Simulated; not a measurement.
## Single-point calculation, with input and output: LuTiGe

The run: single-point calculation of LuTiGe (6 atoms in the cell). Method and program: DFT PBE, scalar-relativistic, plane waves, PAW, no spin polarisation.

The structure derives from a Materials Project entry. Figures and captions count atoms from 1; the log counts them from 0 in places.

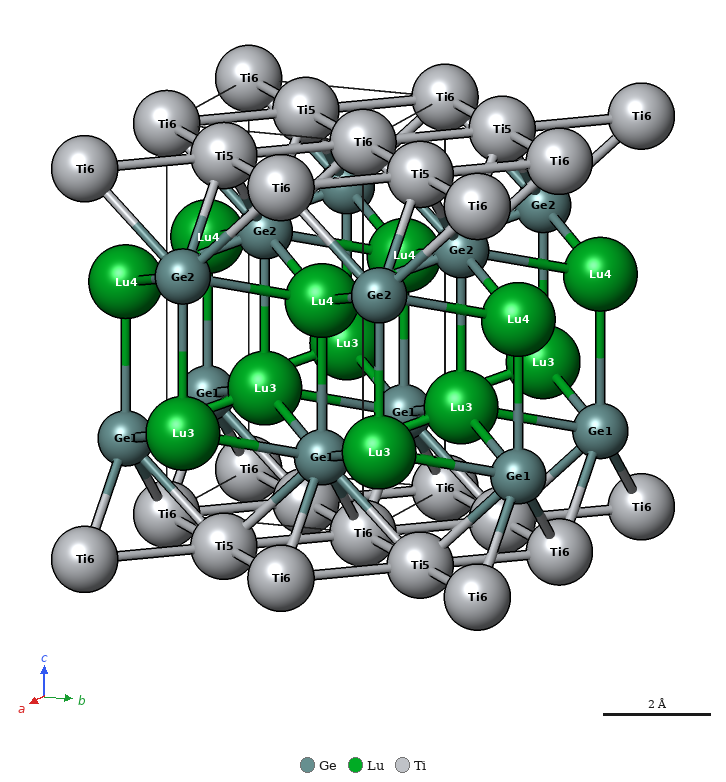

Fig. 1: The input geometry (ball-and-stick view of the cell of the calculation, repeated 2 × 2 × 1, seen slightly off an axis; atoms are numbered from 1 in the order of the input). An atom can appear more than once, as a periodic image.

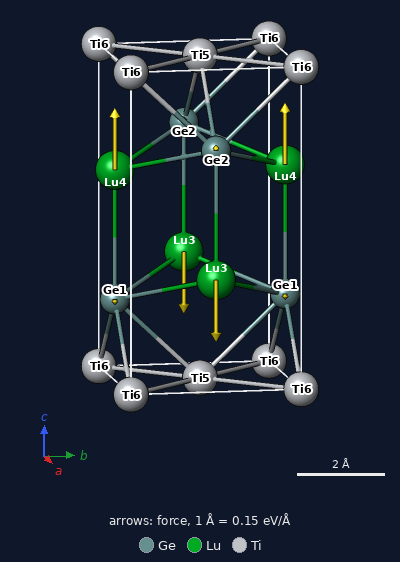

Fig. 2: Forces on the atoms as yellow arrows (ball-and-stick view of the cell of the calculation, seen slightly off an axis; atoms are numbered from 1 in the order of the input). The largest act on Lu3, Lu4 (0.22 eV/Å). The geometry is not a stationary point of this energy.

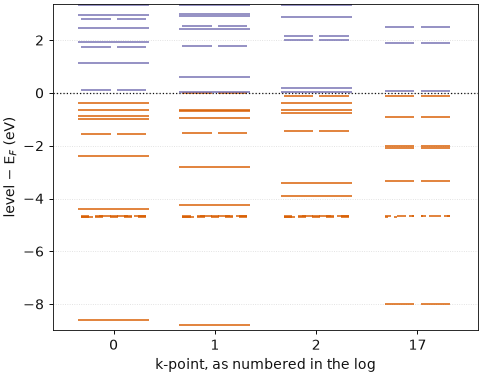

Fig. 3: Kohn–Sham levels near the Fermi level (dotted) at the few k-points that the log prints; levels within 0.02 eV of each other stand side by side. The system is metallic on the full mesh.

These pictures come from the run below.

Input:
```yaml
crystal:
  lattice:
    - [3.99820285, 0.0, 0.0]
    - [0.0, 3.99820285, 0.0]
    - [0.0, 0.0, 7.54315668]
  atoms:
    - { symbol: Ge, position: [0.5, 0.0, 0.25176279] }
    - { symbol: Ge, position: [0.0, 0.5, 0.74823721] }
    - { symbol: Lu, position: [0.0, 0.5, 0.3469308] }
    - { symbol: Lu, position: [0.5, 0.0, 0.6530692] }
    - { symbol: Ti, position: [0.5, 0.5, 0.0] }
    - { symbol: Ti, position: [0.0, 0.0, 0.0] }
basis:
  ecutwfc: 420
kpoints:
  mp_grid: { grid: [4, 4, 4] }
hamiltonian:
  xc: pbe
scf:
  occupations: { method: gaussian, width: 0.1 }
output:
  forces: true
  stress: true
  eigenvalues: true
```

Run as:
```bash
dft run input.yaml --threads 8 --pin off --max-ram 14336MiB --backend cpu --events-out ev --progress --plain --runs-dir out
```

What the program printed:
```
Engine: dft, x86_64-unknown-linux-gnu
Pseudopotentials: kind: paw
Pseudopotential: Ge, paw, valence charge 14, recommended cutoff 420 eV (normal), Ge.paw
Pseudopotential: Lu, paw, valence charge 25, recommended cutoff 420 eV (normal), Lu.paw
Pseudopotential: Ti, paw, valence charge 12, recommended cutoff 420 eV (normal), Ti.paw
Functional definition: PBE
  parameter kappa = 0.804
  parameter beta = 0.06672455060314922
  exchange = pbe_x(kappa = kappa, mu = beta*pi^2/3)
  correlation = pbe_c(beta = beta)
Crystal: 6 atoms, lattice volume = 120.582 Å³
Basis set: ecut = 420 eV, 2385 PW (Γ), exchange–correlation on 54×54×108 points (8 copies of the dense FFT grid, shifted against one another)
Bands: 62, of which v1, the nominal top of the filled ones, is band 51 counted from 1 (50 counted from 0)
Symmetry: 16 space group operations
Space group: P4/nmm (ITA 129), of the structure as read, at distance tolerance 4.9e-5 Å
k-points: 18 of 64
Non-local potential: Ge, projectors of the file, l = 0: 2, l = 1: 2, l = 2: 3, l = 3: 1
Non-local potential: Lu, projectors of the file, l = 0: 3, l = 1: 2, l = 2: 2, l = 3: 3
Non-local potential: Ti, projectors of the file, l = 0: 3, l = 1: 2, l = 2: 3, l = 3: 1
PAW form: soft (Blöchl's): semilocal exchange-correlation on the pseudo side does not see the compensation charge
PAW one-centre angular grid: Ge, 590 points (default); XC on 64 Gauss nodes
PAW one-centre angular grid: Lu, 590 points (default); XC on 64 Gauss nodes
PAW one-centre angular grid: Ti, 590 points (default); XC on 64 Gauss nodes
Initial density: superposition of atomic densities (neutral atoms: chi_scale 0, normalization atom), corrected by the library's trained network
Initial wavefunctions: pseudopotential atomic-orbital guess
Functional: x = pbe(κ = 0.804, μ = 0.2195149727645171), c = pbe(β = 0.06672455060314922)
SCF iter   1: F=—  HF=-43058.208674 eV  |F-HF|=—  |Δ(HF+E_count)|=         —  Δρ=2.42e-3  dr2=1.08e-2  ethr=1.77e-3  ⟨swp⟩=6.4  Hψ=5354  notcnv=0
preconditioner: auto → Kerker (q_TF=auto, 2.653 Å⁻¹)  [metal: Δε(μ)=0.037 eV  Ē_g=14.229 eV  σ=0.100 eV  W_gap=0.20  n_scr=38 (ndim 8)  ℏωp=30.6 eV  f_vac=0.000  D(μ)=9.20/eV (n_scr^D=116)]
SCF iter   2: F=—  HF=-43058.208244 eV  |F-HF|=—  |Δ(HF+E_count)|=   4.30e-4  Δρ=1.54e-3  dr2=4.64e-3  ethr=1.06e-5  ⟨swp⟩=2.1  Hψ=1673  notcnv=0
SCF iter   3: F=—  HF=-43058.208134 eV  |F-HF|=—  |Δ(HF+E_count)|=   1.09e-4  Δρ=2.96e-4  dr2=1.47e-4  ethr=4.55e-6  ⟨swp⟩=2.0  Hψ=1430  notcnv=0
SCF iter   4: F=—  HF=-43058.208200 eV  |F-HF|=—  |Δ(HF+E_count)|=   6.60e-5  Δρ=2.52e-4  dr2=5.73e-5  ethr=1.44e-7  ⟨swp⟩=3.0  Hψ=2595  notcnv=0
SCF iter   5: F=—  HF=-43058.208133 eV  |F-HF|=—  |Δ(HF+E_count)|=   6.71e-5  Δρ=8.21e-5  dr2=1.09e-5  ethr=5.62e-8  ⟨swp⟩=3.0  Hψ=2345  notcnv=0
SCF iter   6: F=—  HF=-43058.208061 eV  |F-HF|=—  |Δ(HF+E_count)|=   7.26e-5  Δρ=3.66e-5  dr2=1.49e-6  ethr=1.07e-8  ⟨swp⟩=3.0  Hψ=2246  notcnv=0
SCF iter   7: F=—  HF=-43058.208060 eV  |F-HF|=—  |Δ(HF+E_count)|=   2.68e-7  Δρ=1.89e-5  dr2=2.73e-7  ethr=1.46e-9  ⟨swp⟩=2.2  Hψ=1911  notcnv=0
SCF iter   8: F=-43058.208060 eV  HF=-43058.208060 eV  |F-HF|=1.38e-8  |Δ(HF+E_count)|=   3.64e-8  Δρ=5.44e-6  dr2=2.19e-8  ethr=9.80e-11  ⟨swp⟩=12.3  Hψ=7085  notcnv=0
SCF 1 converged in 8 iterations: F = -43058.208060 eV  dr2 = 2.19e-8
  greatest PAW one-centre occupation: 0.999 electrons in one spin orbital (limit 2), on the Ti atom at site 5 (counted from 0), in its partial waves of l = 0
SCF converged after 8 iterations
Free energy (F): -43058.208060 eV
Harris-Foulkes:  -43058.208060 eV  (|F-HF|=1.38e-8)
Internal energy: -43058.160514 eV  (E = F + TS)
E sigma→0 (E₀):  -43058.184287 eV
Entropy (-TS):   -0.047546 eV (-7.924 meV/atom)
Fermi energy:    13.783012 eV
--- Per-component energies (eV) ---
  E_band       = -424.093295
  E_kinetic    = 1609.546415
  E_local      = -19092.768819  (includes V_loc(G=0)·N_el)
  E_nonlocal   = 2005.189600
  E_hartree    = 8106.087982
  E_xc         = -785.791558
  E_vxc        = -894.287247  (∫ρ·V_xc dr)
  E_paw        = -20883.865116  (= ΣΔE_a)
  E_vpaw       = -263.950316  (= ΣTr[D̂ρ^β])
  E_aug_tail   = 0.000983  (compensation charges beyond the density's cutoff)
  E_ewald      = -14016.560001
  E_smearing   = -0.047546  (= −TS)
  E_closure    = -0.000000  (closes the sum)
  Σ components = -43058.208060   (vs F -43058.208060, Δ=0.00e0)
--- Forces (eV/Å), atoms counted from 1 ---
  atom   1  Ge     0.00000000     0.00000000    -0.02116384
  atom   2  Ge    -0.00000000     0.00000000     0.02116384
  atom   3  Lu     0.00000000     0.00000000    -0.22180283
  atom   4  Lu    -0.00000000     0.00000000     0.22180283
  atom   5  Ti    -0.00000000     0.00000000    -0.00000000
  atom   6  Ti     0.00000000     0.00000000     0.00000000
  max |Σ_I F_I| component: 0.00e0 eV/Å
--- Stress (GPa, compression-positive) ---
       -0.012904      -0.000000       0.000000
       -0.000000      -0.012904      -0.000000
        0.000000      -0.000000      -0.913504
  P = ⅓ Tr σ = -0.3131 GPa (-3.131 kbar)
--- Band table (eV; the first three rows and the last of 18) ---
  k-point 0: bands = ["-42.7825", "-42.6702", "-42.1139", "-42.1050", "-19.1665", "-19.1665", "-19.1365", "-19.0235", "-18.7662", "-18.7662", "-12.8466", "-12.8466", "-12.8333", "-12.7741", "-12.7741", "-12.7229", "-9.7820", "-9.7815", "-9.7757", "-9.7727", "-9.7727", "-9.7727", "-9.7726", "-9.7700", "-9.7700", "-9.7663", "4.0603", "5.1602", "9.0762", "9.0762", "9.0840", "9.0858", "9.0858", "9.0985", "9.1075", "9.1129", "9.1164", "9.1289", "9.1289", "9.1305", "9.1305", "9.1337", "9.3755", "11.4029", "12.2181", "12.2181", "12.8135", "12.9270", "13.1230", "13.3880", "13.8914", "13.8914", "14.9270", "15.5211", "15.5211", "15.7292", "16.2294", "16.5785", "16.5785", "16.7552", "17.1091", "17.2203"]
  k-point 1: bands = ["-42.7825", "-42.6702", "-42.1141", "-42.1048", "-19.1665", "-19.1665", "-19.1364", "-19.0235", "-18.7662", "-18.7662", "-12.8468", "-12.8468", "-12.8312", "-12.7738", "-12.7738", "-12.7252", "-9.7819", "-9.7816", "-9.7756", "-9.7727", "-9.7727", "-9.7724", "-9.7724", "-9.7704", "-9.7704", "-9.7662", "4.1996", "4.9724", "9.0760", "9.0760", "9.0848", "9.0848", "9.0855", "9.0990", "9.1077", "9.1143", "9.1154", "9.1293", "9.1293", "9.1310", "9.1310", "9.1331", "9.5350", "10.9587", "12.2709", "12.2709", "12.8296", "13.0876", "13.1264", "13.7830", "13.7830", "13.8119", "14.3790", "15.5722", "15.5722", "16.1975", "16.3130", "16.3130", "16.6979", "16.7856", "17.1091", "17.5488"]
  k-point 2: bands = ["-42.7825", "-42.6702", "-42.1142", "-42.1047", "-19.1665", "-19.1665", "-19.1364", "-19.0235", "-18.7662", "-18.7662", "-12.8470", "-12.8470", "-12.8291", "-12.7736", "-12.7736", "-12.7276", "-9.7818", "-9.7817", "-9.7755", "-9.7728", "-9.7726", "-9.7719", "-9.7719", "-9.7709", "-9.7709", "-9.7661", "4.5516", "4.5730", "9.0759", "9.0759", "9.0839", "9.0839", "9.0872", "9.0996", "9.1104", "9.1105", "9.1119", "9.1296", "9.1296", "9.1315", "9.1315", "9.1324", "9.8682", "10.3820", "12.3310", "12.3310", "13.0361", "13.1298", "13.4153", "13.6664", "13.6664", "13.8082", "13.9607", "15.7730", "15.7730", "15.9483", "15.9483", "16.6466", "17.1090", "17.2217", "17.2627", "17.5330"]
  k-point 17: bands = ["-42.7252", "-42.7252", "-42.1071", "-42.1071", "-19.2322", "-19.2322", "-19.0774", "-19.0774", "-18.7248", "-18.7248", "-12.9201", "-12.9201", "-12.8184", "-12.8184", "-12.7668", "-12.7668", "-9.7807", "-9.7807", "-9.7737", "-9.7737", "-9.7694", "-9.7694", "-9.7664", "-9.7664", "-9.7643", "-9.7643", "5.7942", "5.7942", "9.0983", "9.0983", "9.1032", "9.1032", "9.1066", "9.1066", "9.1116", "9.1116", "9.1217", "9.1217", "9.1270", "9.1270", "9.1344", "9.1344", "10.4468", "10.4468", "11.7096", "11.7096", "11.7688", "11.7688", "12.8711", "12.8711", "13.6725", "13.6725", "13.8424", "13.8424", "15.6629", "15.6629", "16.2874", "16.2874", "17.4007", "17.4007", "17.6810", "17.6810"]
```

Summary:

```csv
quantity,value
outcome,converged
space group (tolerance 0.01 Å),P4/nmm (129)
electrons treated,102
free energy,−43058.2081 eV
Fermi energy,13.783 eV
gap on the k-point mesh,none (metallic)
pressure,−0.31 GPa
largest force (length of the vector),0.222 eV/Å
hardware,"8 threads of AMD EPYC (Zen 3), 32 GiB of memory available, shared host"
wall time,1.4 s (CPU time 8.8 s)
peak memory,0.78 GiB
```
